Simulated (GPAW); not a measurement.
# How much light MgS reflects

Niningerite (MgS), space group Fm3̄m (No. 225), a = 5.203 Å. The run used LDA in GPAW, in the random-phase approximation with local fields, on a mesh of 24 × 24 × 24 k-points, with Lorentzian lines of 0.20 eV full width, widened afterwards by a Gaussian of 0.26 eV to dampen the ripples of the k-mesh. The curve follows from the dielectric function.

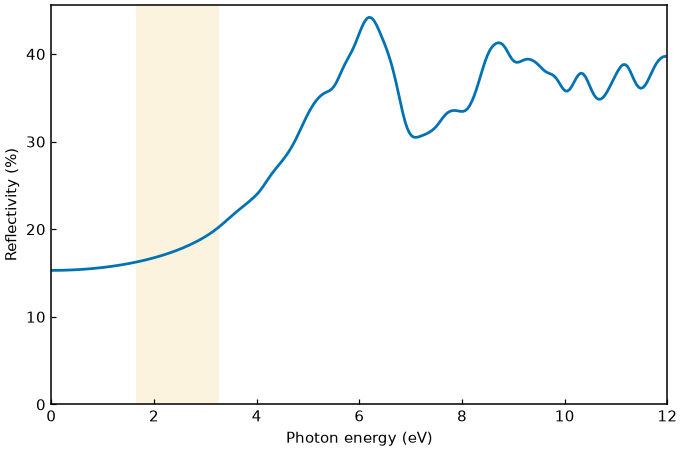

At normal incidence a surface in air reflects 16.7 % of light of 2.0 eV. In the range shown reflectivity peaks at 6.2 eV with 44 %. Visible light is shaded.

Small bumps, above all near the onset, can be left over from the k-mesh. Excitons, which would raise the index near the gap, are left out. The smallest gap of all, 2.57 eV on the mesh, is indirect; the weak absorption that sets in there needs phonons and is missing here. LDA as a rule gives too small a gap, and with it too large a refractive index.

Values given without a source come from calculations.

Measured cost of this study's runs, whether or not they are used above (GPAW, LDA, MgS, 2 atoms, cutoff 450 eV), all on 1 thread of Arm Neoverse V1, shared host:

| run | k-mesh | local-field cutoff | wall time |
| --- | --- | --- | --- |
| SCF | 7×7×7 | – | 4.4 s |
| states at fixed density | 24×24×24 | – | 2.7 min |
| dielectric function | 24×24×24 | 100 eV | 32 s |

Each time is that of one step. Some steps read the files of earlier runs, which need not all be listed here.
